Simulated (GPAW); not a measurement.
# O K-edge XANES of Ag2PdO2 (Immm)

Aim: the dependence of the O K near-edge features of Ag2PdO2 (Immm) on volume.

Method: X-ray absorption from dipole matrix elements to empty bands, plane-wave PAW LDA, in GPAW 26.7.0.

### 1. Starting point

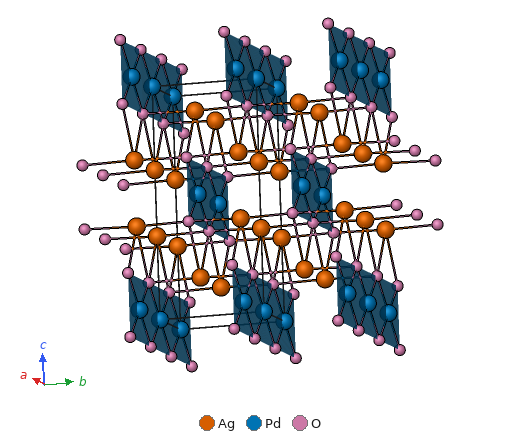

The starting structure, seen from a free direction (silver orange, palladium blue, oxygen pink). 2×2×1 cells are drawn. This picture shows the conventional cell, with its axes. Some periodic images of atoms are drawn too.

As a file:

```
Ag Pd O
1.0
    -1.50402    2.27761    4.94885
     1.50402   -2.27761    4.94885
     1.50402    2.27761   -4.94885
Ag Pd O
2 1 2
Direct
  0.64242 0.64242 0.00000
  0.35758 0.35758 0.00000
  0.00000 0.00000 0.00000
  0.13730 0.63730 0.50000
  0.86270 0.36270 0.50000
```

### 2. Ground state of the crystal

The ground state comes first: it tells whether the system has a gap, which decides how the excited electron is treated.

File scf.py:

```python
import numpy as np
from ase import Atoms
from ase.parallel import parprint, paropen
from gpaw import GPAW, PW, FermiDirac, Mixer, MixerDif, setup_paths
from gpaw.test import gen
setup_paths.insert(0, '.')
gen('O', name='nch1s', xcname='LDA', corehole=(1, 0, 0), write_xml=True)
from gpaw.mpi import world
world.barrier()

atoms = Atoms('Ag2PdO2',
    cell=[[-1.504015, 2.277615, 4.94885],
     [1.504015, -2.277615, 4.94885],
     [1.504015, 2.277615, -4.94885]],
    scaled_positions=[[0.64242, 0.64242, 0],
     [0.35758, 0.35758, 0],
     [0, 0, 0],
     [0.1373, 0.6373, 0.5],
     [0.8627, 0.3627, 0.5]],
    pbc=True)
atoms.calc = calc = GPAW(legacy_gpaw=True, mode=PW(500), xc='LDA', setups={3: 'nch1s'},
    kpts={'size': (8, 8, 8), 'gamma': True}, occupations=FermiDirac(0.05),
    charge=0, mixer=Mixer(0.1, 5, 50), maxiter=150,
    convergence={'density': 0.0001}, txt='scf.txt')
energy = atoms.get_potential_energy() + calc.get_reference_energy()
ef = calc.get_fermi_level()
out = dict(energy=energy, fermi=ef, forces=atoms.get_forces().tolist())
parprint(f'all-electron energy {energy:.4f} eV, Fermi level {ef:.4f} eV')
ev = np.array([[calc.get_eigenvalues(k, s) for k in range(len(calc.get_ibz_k_points()))] for s in range(calc.get_number_of_spins())])
out['homo'], out['lumo'], out['counts'] = ev[ev < ef].max(), ev[ev > ef].min(), sorted(set((ev < ef).sum((0, 2)).tolist()))
out['filled'] = (ev[:, 0] < ef).sum(1).tolist()
import json
with paropen('out.json', 'w') as f:
    json.dump(out, f)
```

Launch:

```bash
> OMP_NUM_THREADS=1 mpirun -n 2 gpaw python scf.py
```

Numbers of over 12 decimals in the logs are rounded to 6 here.

What it wrote:

```text
Input parameters:
  convergence: {density: 0.0001}
  kpts: {gamma: True,
         size: (8, 8, 8)}
  maxiter: 150
  mixer: {backend: pulay,
          beta: 0.1,
          method: separate,
          nmaxold: 5,
          weight: 50}
  mode: {ecut: 500.0,
         name: pw}
  occupations: {fixmagmom: False,
                name: fermi-dirac,
                width: 0.05}
  setups: {3: nch1s}

Initialize ...

[... PAW data sets ...]

Reference energy: -430082.958741  # eV

Spin-paired calculation

[... convergence settings ...]
Symmetries present (total): 4
  [... symmetry matrices ...]

512 k-points: 8 x 8 x 8 Monkhorst-Pack grid + [1/16,1/16,1/16]
95 k-points in the irreducible part of the Brillouin zone
       k-points in crystal coordinates                weights
   0:     0.00000000    0.00000000    0.00000000          1/512
   1:     0.12500000   -0.12500000   -0.12500000          2/512
   2:     0.12500000   -0.12500000    0.00000000          4/512
   3:     0.12500000   -0.12500000    0.12500000          2/512
   4:     0.12500000    0.00000000   -0.12500000          4/512
   5:     0.12500000    0.00000000    0.00000000          4/512
   6:     0.12500000    0.12500000   -0.12500000          2/512
   7:     0.25000000   -0.25000000   -0.25000000          2/512
   8:     0.25000000   -0.25000000   -0.12500000          4/512
   9:     0.25000000   -0.25000000    0.00000000          4/512
          ...
  94:     0.50000000    0.50000000    0.50000000          1/512

Wave functions: Plane wave expansion
  Cutoff energy: 500.000 eV
  Number of coefficients (min, max): 1702, 1741
  Pulay-stress correction: 0.000000 eV/Ang^3 (de/decut=0.000000)
  Using FFTW library
  Wavefunction extrapolation:
    Improved wavefunction reuse through dual PAW basis

Occupation numbers: Fermi-Dirac:
  width: 0.0500  # eV

Eigensolver
   Davidson(niter=2)

Densities:
  Coarse grid: 30*30*30 grid
  Fine grid: 60*60*60 grid
  Total Charge: 0.000000

Density mixing:
  Method: separate
  Backend: pulay
  Linear mixing parameter: 0.1
  old densities: 5
  Width of damping distribution: 1.1
  Damping of long wavelength oscillations: 50

[... Hamiltonian set-up ...]
Number of atoms: 5
Number of atomic orbitals: 44
Number of bands in calculation: 42
Number of valence electrons: 62
Bands to converge: occupied

... initialized

Initializing position-dependent things.

Density initialized from atomic densities
Creating initial wave functions:
  42 bands from LCAO basis set

       Ag

         O

       Ag

           O
       Pd

Atomic positions and initial magnetic moments

Positions:
   0 Ag    -0.000000   -0.000000    6.358480    ( 0.0000,  0.0000,  0.0000)
   1 Ag     0.000000   -0.000000    3.539220    ( 0.0000,  0.0000,  0.0000)
   2 Pd     0.000000    0.000000    0.000000    ( 0.0000,  0.0000,  0.0000)
   3 O      1.504015    0.000000    1.358954    ( 0.0000,  0.0000,  0.0000)
   4 O      0.000000    2.277615    3.589896    ( 0.0000,  0.0000,  0.0000)

Unit cell:
           periodic     x           y           z      points  spacing
  1. axis:    yes   -1.504015    2.277615    4.948850    30     0.1379
  2. axis:    yes    1.504015   -2.277615    4.948850    30     0.0959
  3. axis:    yes    1.504015    2.277615   -4.948850    30     0.0837

  Lengths:   5.651611   5.651611   5.651611
  Angles:  149.132798 132.467936  57.755303

Effective grid spacing dv^(1/3) = 0.1359

iter:   1   -32.234317
iter:   2   -26.637358   -1.06  -1.24
iter:   3   -25.280481   -1.35  -1.44
iter:   4   -25.088297   -2.18  -1.65
iter:   5   -24.997629   -2.40  -1.81
iter:   6   -24.942331   -2.47  -2.17
iter:   7   -24.934403   -3.47  -2.62
iter:   8   -24.929196c  -3.83  -2.75
iter:   9   -24.928719c  -4.74  -3.18
iter:  10   -24.928704c  -5.54  -3.30
iter:  11   -24.928623c  -5.53  -3.40
iter:  12   -24.928617c  -6.40  -3.82
iter:  13   -24.928612c  -6.61  -3.96
iter:  14   -24.928612c  -7.26  -4.40c
iter:  15   -24.928612c  -7.52c -4.50c

Converged after 15 iterations.

Dipole moment: (0.000000, -0.000000, -0.000000) |e|*Ang

Energy contributions relative to reference atoms: (reference = -430082.958741)

Kinetic:         +8.543592
Potential:      -13.834808
External:        +0.000000
XC:             -19.477394
Entropy (-ST):   -0.004300
Local:           -0.157851
SIC:             +0.000000
--------------------------
Free energy:    -24.930762
Extrapolated:   -24.928612

Showing only first 2 kpts
 Kpt  Band  Eigenvalues  Occupancy
  0    29      4.85674    2.00000
  0    30      5.89316    2.00000
  0    31      6.56731    1.82336
  0    32      8.54448    0.00000

  1    29      5.38570    2.00000
  1    30      5.39985    2.00000
  1    31      7.65135    0.00000
  1    32      7.88480    0.00000

Fermi level: 6.68403

No gap
No difference between direct/indirect transitions

Forces in eV/Ang:
  0 Ag    0.00000    0.00000   -0.15877
  1 Ag    0.00000    0.00000    0.15877
  2 Pd    0.00000    0.00000   -0.00000
  3 O     0.00000    0.00000    0.01892
  4 O     0.00000    0.00000   -0.01892
Scalar-relativistic atomic LDA calculation for O (Oxygen, Z=8)
Core hole in 1s state (1s occupation: 2.0)
300 radial gridpoints.
|------------------------------------------------|
|------------------------------------------------|
[... the atom generator's iteration count ...]

Energy contributions:
-------------------------
Kinetic:      +74.266897
XC:            -7.772280
Potential:   -141.018865
-------------------------
Total:        -74.524248

state      eigenvalue         ekin         rmax
-----------------------------------------------
1s^2.0 :   -18.772897    28.821965        0.130
2s^2.0 :    -0.872866     3.204810        0.874
2p^4.0 :    -0.337925     2.553337        0.813
-----------------------------------------------
(units: Bohr and Hartree)

Generating PAW setup
Kinetic energy of the core from tauc = 57.689706
Cutoffs:
rc(s)=1.300
rc(p)=1.130
rc(d)=1.170
rc(vbar)=1.300
rc(comp)=1.260
rc(nct)=1.300

Kinetic energy of the core states: 57.643930
Charge: 0.0
Core electrons: 2.0
Valence electrons: 6.0
Pseudo-core charge: 0.000776
Shape function alpha=6.299
Pseudo-electron charge 5.666261
state    eigenvalue         norm
--------------------------------
2s(2) :    -0.872866     1.079797
*s    :     0.127134
2p(4) :    -0.337925     0.876472
*p    :     0.662075
*d    :     0.000000
--------------------------------

Diagonalizing with gridspacing h=0.050

state   all-electron     PAW
-------------------------------
2s:      -0.872866    -0.873954
2p:      -0.337925    -0.341740
*d:                    0.050276
*f:                    0.077289
-------------------------------
all-electron energy -430107.8874 eV, Fermi level 6.6840 eV
```

Run time: 1.9 min. Hardware: 2 MPI ranks of Arm Neoverse V2, shared host; peak memory 0.32 GiB; 3.7 min of CPU time.

The mesh shows no gap, so the system is treated as a metal and the core electron is put at the Fermi level (neutral cell).

### 3. Reference energy of the supercell

The photon energy needs a difference of total energies, so the cell and mesh of the coming hole run are first run without a hole.

Edit scf.py of step 2 so:

```diff
@@ -10,14 +10,19 @@
 
-atoms = Atoms('Ag2PdO2',
-    cell=[[-1.504015, 2.277615, 4.94885],
-     [1.504015, -2.277615, 4.94885],
-     [1.504015, 2.277615, -4.94885]],
-    scaled_positions=[[0.64242, 0.64242, 0],
-     [0.35758, 0.35758, 0],
+atoms = Atoms('Ag4Pd2O4',
+    cell=[[3.00803, -4.55523, 0],
+     [3.00803, 4.55523, 0],
+     [-1.504015, 2.277615, 4.94885]],
+    scaled_positions=[[0.64242, 0, 0.28484],
+     [0.14242, 0.5, 0.28484],
+     [0.35758, 0, 0.71516],
+     [0.85758, 0.5, 0.71516],
      [0, 0, 0],
-     [0.1373, 0.6373, 0.5],
-     [0.8627, 0.3627, 0.5]],
+     [0.5, 0.5, 0],
+     [0.3873, 0.25, 0.2746],
+     [0.8873, 0.75, 0.2746],
+     [0.1127, 0.25, 0.7254],
+     [0.6127, 0.75, 0.7254]],
     pbc=True)
-atoms.calc = calc = GPAW(legacy_gpaw=True, mode=PW(500), xc='LDA', setups={3: 'nch1s'},
-    kpts={'size': (8, 8, 8), 'gamma': True}, occupations=FermiDirac(0.05),
+atoms.calc = calc = GPAW(legacy_gpaw=True, mode=PW(500), xc='LDA', setups={6: 'nch1s'},
+    kpts={'size': (4, 3, 4), 'gamma': True}, occupations=FermiDirac(0.1),
     charge=0, mixer=Mixer(0.1, 5, 50), maxiter=150,
```

What it wrote:

```text
Input parameters:
  convergence: {density: 0.0001}
  kpts: {gamma: True,
         size: (4, 3, 4)}
  maxiter: 150
  mixer: {backend: pulay,
          beta: 0.1,
          method: separate,
          nmaxold: 5,
          weight: 50}
  mode: {ecut: 500.0,
         name: pw}
  occupations: {fixmagmom: False,
                name: fermi-dirac,
                width: 0.1}
  setups: {6: nch1s}

Initialize ...

[...]
2s(2) :    -0.872866     1.079797
*s    :     0.127134
2p(4) :    -0.337925     0.876472
*p    :     0.662075
*d    :     0.000000
--------------------------------

Diagonalizing with gridspacing h=0.050

state   all-electron     PAW
-------------------------------
2s:      -0.872866    -0.873954
2p:      -0.337925    -0.341740
*d:                    0.050276
*f:                    0.077289
-------------------------------
all-electron energy -860215.7688 eV, Fermi level 6.7432 eV
[key lines of the parts left out:]
Converged after 16 iterations.
Dipole moment: (-0.000000, 0.000000, 0.000000) |e|*Ang
Free energy:    -49.871155
Fermi level: 6.74316
```

It took 97 s on 2 MPI ranks; peak memory 0.34 GiB; 3.2 min of CPU time.

Reference energy: -860215.769 eV with the cores included.

(Part 1 of 3 ends here.)

[Banner, clock and machine lines of the logs are left out without a mark of their own.]

[Logs are printed without paths, hosts, clocks, repeated set-up lines and the standing remarks that a program may print on its own settings, such as how far it seeks lower states.]

[Hosts, paths, dates, database ids (printed as entryN), source tags and the programs' standing remarks are cut or masked in the printed files.]

[Lists of maxima count a maximum above −3 eV only where it reaches 4 % of the highest in the window and stands out from its surroundings by 2 % of it (1.5 % where it reaches 55 %); shoulders and weaker maxima are passed over, and of the rest the first, up to two pre-edge ones and the few strongest are named.]
